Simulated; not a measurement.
# Single-point calculation of GdNiSi₂ (part 1 of 2)

- system: GdNiSi₂ (Cmcm, 8 atoms in the cell)
- method: DFT PBEsol, scalar-relativistic, plane waves, PAW, spin-polarised

The structure derives from a Materials Project entry. Figures and captions count atoms from 1; the log counts them from 0 in places.

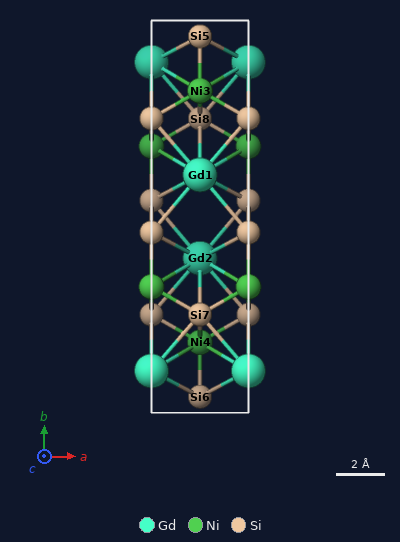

Fig. 1: The structure (ball-and-stick view of the cell 2 times as large as that of the calculation, set on its symmetry axes, along the c axis; atoms are numbered from 1 in the order of the input). An atom can appear more than once, as a periodic image.

### Input
```yaml
crystal:
  lattice:
    - [2.02499334, -8.1935424, 0.0]
    - [2.02499334, 8.1935424, 0.0]
    - [0.0, 0.0, 3.98970503]
  atoms:
    - { symbol: Gd, position: [0.89363807, 0.10636193, 0.75], spin: 7.0 }
    - { symbol: Gd, position: [0.10636193, 0.89363807, 0.25], spin: 7.0 }
    - { symbol: Ni, position: [0.67926874, 0.32073126, 0.75], spin: 0.8 }
    - { symbol: Ni, position: [0.32073126, 0.67926874, 0.25], spin: 0.8 }
    - { symbol: Si, position: [0.54064937, 0.45935063, 0.75] }
    - { symbol: Si, position: [0.45935063, 0.54064937, 0.25] }
    - { symbol: Si, position: [0.24980478, 0.75019522, 0.75] }
    - { symbol: Si, position: [0.75019522, 0.24980478, 0.25] }
basis:
  ecutwfc: 420
kpoints:
  mp_grid: { grid: [4, 4, 4] }
hamiltonian:
  xc: pbesol
scf:
  occupations: { method: gaussian, width: 0.1 }
  lower_state_search: "off"
output:
  forces: true
  stress: true
  eigenvalues: true
  populations: true
  hubbard: { sites: [{ species: Gd, l: f }] }
magnetization:
  spin_polarized: true
```

Command:
```bash
dft run input.yaml --threads 8 --pin off --max-ram 14336MiB --backend cpu --events-out ev --progress --plain --runs-dir out
```

### Output
```
basis.fft_grid_basis auto: the FFT boxes are laid along the combinations [[1, 1, 0], [0, 1, 0], [0, 0, 1]] of the cell's own vectors, 4.050, 8.440 and 3.990 Å long. The dense box has 30×60×27 points. Along the cell's own vectors, as sized, it would have 60×60×27, 2.00 times as many. Of the 8 symmetry operations that the crystal satisfies within crystal.symmetry.tolerance (time reversal apart; of a slab, those that keep its plane) the dense box along the cell's own vectors carries 8, and the one as laid loses 4 of those. basis.fft_grid_basis: typed keeps the cell's own vectors: state it where this run's energies or levels are differenced outside the engine with another run's, or held beside a run that keeps those vectors.
Gd: projections on atomic orbitals take those of the free atom [Kr 4d10] 4f7 5s2 5p6 5d1 6s2, of charge +0.00 (hamiltonian.pseudopotentials.projection_atoms); the dataset's partial waves leave at most 2.5e-4 of an orbital's norm unspanned inside its sphere
Engine: dft, x86_64-unknown-linux-gnu
Pseudopotentials: kind: paw
Pseudopotential: Gd, paw, valence charge 18, recommended cutoff 420 eV (normal), Gd.paw
Pseudopotential: Ni, paw, valence charge 18, recommended cutoff 420 eV (normal), Ni.paw
Pseudopotential: Si, paw, valence charge 4, recommended cutoff 420 eV (normal), Si.paw
Functional definition: PBEsol
  exchange = pbesol_x
  correlation = pbesol_c
Crystal: 8 atoms, lattice volume = 132.393 Å³
Basis set: ecut = 420 eV, 2609 PW (Γ), FFT grids on a1+a2, a2, a3, exchange–correlation on 60×120×54 points (8 copies of the dense FFT grid, shifted against one another)
Bands: 63, of which v1, the nominal top of the filled ones, is band 44 counted from 1 (43 counted from 0)
Symmetry: 8 space group operations
Space group: Cmcm (ITA 63), of the structure as read, at distance tolerance 5.1e-5 Å
Magnetic group: BNS 63.457 (UNI 555), of the structure as read, at distance tolerance 5.1e-5 Å
k-points: 21 of 64
Non-local potential: Gd, projectors of the file, l = 0: 3, l = 1: 2, l = 2: 2, l = 3: 3
Non-local potential: Ni, projectors of the file, l = 0: 3, l = 1: 2, l = 2: 3, l = 3: 1
Non-local potential: Si, projectors of the file, l = 0: 2, l = 1: 2, l = 2: 2
PAW form: soft (Blöchl's): semilocal exchange-correlation on the pseudo side does not see the compensation charge
PAW frozen core: Gd, regenerated for the run's functional, and the local potential with it (the file was generated under x = pbe(κ = 0.804, μ = 0.2195149727645171), c = pbe(β = 0.06672455060314922))
PAW frozen core: Ni, regenerated for the run's functional, and the local potential with it (the file was generated under x = pbe(κ = 0.804, μ = 0.2195149727645171), c = pbe(β = 0.06672455060314922))
PAW frozen core: Si, regenerated for the run's functional, and the local potential with it (the file was generated under x = pbe(κ = 0.804, μ = 0.2195149727645171), c = pbe(β = 0.06672455060314922))
PAW one-centre angular grid: Gd, 590 points (default); XC on 64 Gauss nodes
PAW one-centre angular grid: Ni, 590 points (default); XC on 64 Gauss nodes
PAW one-centre angular grid: Si, 110 points (default); XC on 64 Gauss nodes
Initial density: superposition of atomic densities (chi_scale 0.1, normalization cell, long waves kept (reshape's long-wave potential 0.17 eV rms))
Starting moments: Σ|m| = 15.6 μB on 4 of 8 sites
Initial wavefunctions: pseudopotential atomic-orbital guess
Functional: x = pbesol(κ = 0.804, μ = 0.12345679012345678), c = pbesol(β = 0.046)
SCF iter   1: F=—  HF=-32555.635220 eV  |F-HF|=—  |Δ(HF+E_count)|=         —  Δρ=1.92e-1 (↑1.90e-1 ↓1.92e-1)  dr2=2.61e1  dr2_m=3.79e1  M=14.481 μB ∫|m|=14.925 μB  β_m=0.30  ethr=3.10e-3  ⟨swp⟩=6.4  Hψ=10494  notcnv=0
preconditioner: auto → Kerker (q_TF=auto, 2.549 Å⁻¹)  [metal: Δε(μ)=0.028 eV  Ē_g=8.697 eV  σ=0.100 eV  W_gap=0.15  n_scr=44 (ndim 8)  ℏωp=26.6 eV  f_vac=0.000  D(μ)=4.59/eV (n_scr^D=44)]
spin=Collinear: Kerker preconditioning applied to the charge; magnetization (m = ρ↑ − ρ↓) channel mixes plain (no charge-response kernel on spin).
SCF iter   2: F=—  HF=-32557.602935 eV  |F-HF|=—  |Δ(HF+E_count)|=    1.97e0  Δρ=1.69e-1 (↑1.23e-1 ↓1.69e-1)  dr2=1.26e1  dr2_m=2.29e1  M=14.403 μB ∫|m|=14.819 μB  β_m=0.30  ethr=3.10e-3  ⟨swp⟩=3.3  Hψ=5918  notcnv=0  defer=312
SCF iter   3: F=—  HF=-32557.903718 eV  |F-HF|=—  |Δ(HF+E_count)|=   3.01e-1  Δρ=1.04e-1 (↑9.06e-2 ↓1.04e-1)  dr2=2.10e0  dr2_m=1.14e1  M=14.331 μB ∫|m|=14.709 μB  β_m=0.30  ethr=3.10e-3  ⟨swp⟩=3.0  Hψ=5414  notcnv=0  defer=317
SCF iter   4: F=—  HF=-32558.488295 eV  |F-HF|=—  |Δ(HF+E_count)|=   5.85e-1  Δρ=7.21e-2 (↑7.19e-2 ↓7.21e-2)  dr2=2.88e-1  dr2_m=6.25e0  M=14.230 μB ∫|m|=14.627 μB  β_m=0.30  ethr=2.38e-3  ⟨swp⟩=3.2  Hψ=4415  notcnv=0  defer=320
SCF iter   5: F=—  HF=-32558.842299 eV  |F-HF|=—  |Δ(HF+E_count)|=   3.54e-1  Δρ=5.41e-2 (↑5.33e-2 ↓5.41e-2)  dr2=9.08e-2  dr2_m=3.48e0  M=14.191 μB ∫|m|=14.581 μB  β_m=0.30  ethr=3.27e-4  ⟨swp⟩=2.4  Hψ=4375  notcnv=0  defer=318
SCF iter   6: F=—  HF=-32559.064231 eV  |F-HF|=—  |Δ(HF+E_count)|=   2.22e-1  Δρ=4.03e-2 (↑4.03e-2 ↓3.58e-2)  dr2=1.67e-1  dr2_m=1.72e0  M=14.148 μB ∫|m|=14.515 μB  β_m=0.30  ethr=1.03e-4  ⟨swp⟩=2.5  Hψ=4845  notcnv=0  defer=301
SCF iter   7: F=—  HF=-32559.167743 eV  |F-HF|=—  |Δ(HF+E_count)|=   1.04e-1  Δρ=2.87e-2 (↑2.87e-2 ↓2.66e-2)  dr2=3.90e-2  dr2_m=9.20e-1  M=14.129 μB ∫|m|=14.479 μB  β_m=0.30  ethr=1.03e-4  ⟨swp⟩=2.1  Hψ=3905  notcnv=0  defer=301
Mixer restart at iter 7: flushing history
spin-set hold released at iteration 7 (site moments contracting): the magnetisation degrees of freedom join the quasi-Newton model from the next iteration; the mixer history was flushed
SCF iter   8: F=—  HF=-32559.225823 eV  |F-HF|=—  |Δ(HF+E_count)|=   5.81e-2  Δρ=2.06e-2 (↑1.99e-2 ↓2.06e-2)  dr2=2.63e-3  dr2_m=4.96e-1  M=14.118 μB ∫|m|=14.454 μB  β_m=0.65  ethr=4.43e-5  ⟨swp⟩=1.9  Hψ=3258  notcnv=0  defer=301
SCF iter   9: F=—  HF=-32559.494938 eV  |F-HF|=—  |Δ(HF+E_count)|=   2.69e-1  Δρ=2.44e-2 (↑2.44e-2 ↓2.28e-2)  dr2=2.17e0  dr2_m=2.08e-3  M=14.018 μB ∫|m|=14.305 μB  β_m=0.65  ethr=2.99e-6  ⟨swp⟩=4.4  Hψ=7496  notcnv=0  defer=301
SCF iter  10: F=—  HF=-32559.295156 eV  |F-HF|=—  |Δ(HF+E_count)|=   2.00e-1  Δρ=2.38e-3 (↑1.19e-3 ↓2.38e-3)  dr2=1.28e-2  dr2_m=6.17e-4  M=14.074 μB ∫|m|=14.347 μB  β_m=0.81  ethr=2.99e-6  ⟨swp⟩=4.1  Hψ=7056  notcnv=0  defer=312
SCF iter  11: F=—  HF=-32559.294401 eV  |F-HF|=—  |Δ(HF+E_count)|=   7.55e-4  Δρ=1.08e-3 (↑4.68e-4 ↓1.08e-3)  dr2=2.83e-3  dr2_m=1.37e-4  M=14.072 μB ∫|m|=14.335 μB  β_m=0.86  ethr=2.99e-6  ⟨swp⟩=2.1  Hψ=3630  notcnv=0  defer=308
SCF iter  12: F=—  HF=-32559.294324 eV  |F-HF|=—  |Δ(HF+E_count)|=   7.71e-5  Δρ=4.90e-4 (↑2.93e-4 ↓4.90e-4)  dr2=5.87e-4  dr2_m=2.23e-5  M=14.066 μB ∫|m|=14.321 μB  β_m=0.66  ethr=2.99e-6  ⟨swp⟩=2.0  Hψ=4145  notcnv=0  defer=308
SCF iter  13: F=—  HF=-32559.294071 eV  |F-HF|=—  |Δ(HF+E_count)|=   2.53e-4  Δρ=2.47e-4 (↑2.47e-4 ↓1.45e-4)  dr2=1.63e-4  dr2_m=3.95e-6  M=14.067 μB ∫|m|=14.322 μB  β_m=0.83  ethr=6.67e-7  ⟨swp⟩=2.0  Hψ=4061  notcnv=0  defer=308
SCF iter  14: F=—  HF=-32559.294060 eV  |F-HF|=—  |Δ(HF+E_count)|=   1.08e-5  Δρ=1.71e-5 (↑1.71e-5 ↓1.46e-5)  dr2=2.17e-6  dr2_m=1.18e-7  M=14.067 μB ∫|m|=14.320 μB  β_m=0.87  ethr=1.85e-7  ⟨swp⟩=1.7  Hψ=2646  notcnv=0  defer=308
SCF iter  15: F=—  HF=-32559.294065 eV  |F-HF|=—  |Δ(HF+E_count)|=   4.40e-6  Δρ=3.89e-6 (↑3.56e-6 ↓3.89e-6)  dr2=2.38e-7  dr2_m=4.48e-9  M=14.067 μB ∫|m|=14.320 μB  β_m=0.94  ethr=2.47e-9  ⟨swp⟩=2.1  Hψ=3867  notcnv=0  defer=308
SCF iter  16: F=—  HF=-32559.294065 eV  |F-HF|=—  |Δ(HF+E_count)|=   3.04e-8  Δρ=1.19e-5 (↑1.13e-5 ↓1.19e-5)  dr2=6.35e-7  dr2_m=6.76e-10  M=14.067 μB ∫|m|=14.320 μB  β_m=0.97  ethr=1.14e-10  ⟨swp⟩=11.8  Hψ=12442  notcnv=0
iter 17 met the thresholds in force, and the SCF goes on: an eigenvalue changes by 0.53 meV, over its tolerance of 0.50 meV (output.eigenvalues, Limitations)
SCF iter  17: F=-32559.294065 eV  HF=-32559.294065 eV  |F-HF|=1.27e-8  |Δ(HF+E_count)|=   5.65e-8  Δρ=1.87e-6 (↑1.11e-6 ↓1.87e-6)  dr2=1.31e-8  dr2_m=2.97e-10  M=14.067 μB ∫|m|=14.320 μB  β_m=0.96  ethr=1.14e-10  ⟨swp⟩=3.0  Hψ=8431  notcnv=0
SCF iter  18: F=-32559.294065 eV  HF=-32559.294065 eV  |F-HF|=9.31e-10  |Δ(HF+E_count)|=  8.11e-10  Δρ=4.35e-7 (↑2.60e-7 ↓4.35e-7)  dr2=1.13e-9  dr2_m=7.58e-11  M=14.067 μB ∫|m|=14.320 μB  ethr=1.48e-11  ⟨swp⟩=2.0  Hψ=6962  notcnv=0
SCF 1 converged in 18 iterations: F = -32559.294065 eV  dr2 = 1.13e-9
  greatest PAW one-centre occupation: 1.001 electrons in one spin orbital (limit 2), on the Ni atom at site 3 (counted from 0), in its partial waves of l = 1
```

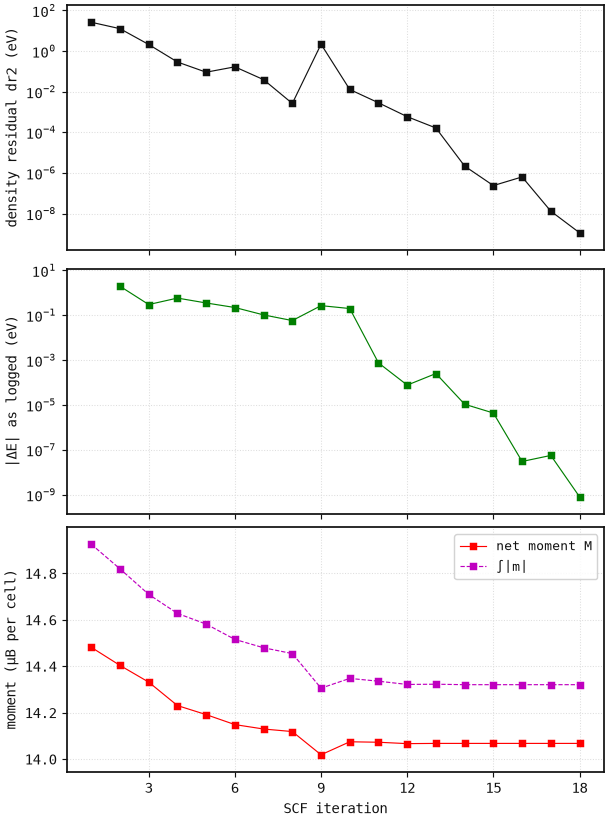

Fig. 2: Convergence of the self-consistent field: density residual dr2, size of the energy change and magnetic moment against the SCF iteration. The residual falls unevenly and jumps up by a factor of two or more 2 times on the way down. The net moment goes from 14.5 to 14.1 μB per cell.

```
SCF converged after 18 iterations
an eigenvalue changed by more than its tolerance at an iteration that met the thresholds in force, so the SCF went on 1 time: the last check found none over its tolerance
Magnetization: 14.0674 μB (51.0337 up, 36.9663 down)
Absolute magnetization: 14.3221 μB (∫|ρ↑−ρ↓|, with the PAW one-centre terms)
Spin contamination: 0.0566 ħ² per cell (⟨S²⟩ above its minimum at these occupations)
Per-site moments (μB) at R_I (Å): [(6.963496443301869, 1.2538651934228309), (6.963496443301874, 1.2538651934228309), (0.01924161891345932, 0.9370215405839376), (0.019241618913459168, 0.9370215405839376), (-0.017747165458892, 0.9370215405839376), (-0.017747165458892666, 0.9370215405839376), (-0.01562455447680885, 0.9523594381310426), (-0.015624554476809448, 0.9523594381310426)]
Free energy (F): -32559.294065 eV
Harris-Foulkes:  -32559.294065 eV  (|F-HF|=9.31e-10)
Internal energy: -32559.286142 eV  (E = F + TS)
E sigma→0 (E₀):  -32559.290103 eV
Entropy (-TS):   -0.007923 eV (-0.990 meV/atom)
Fermi energy:    13.403704 eV
```

The PBEsol single point behind this (8 atoms in its input) took 6.8 s of wall time on 8 threads of Intel Xeon Platinum 8259CL (Skylake/Cascade Lake), with a peak memory of 0.98 GiB. The host was shared with other jobs. The program was a development build.
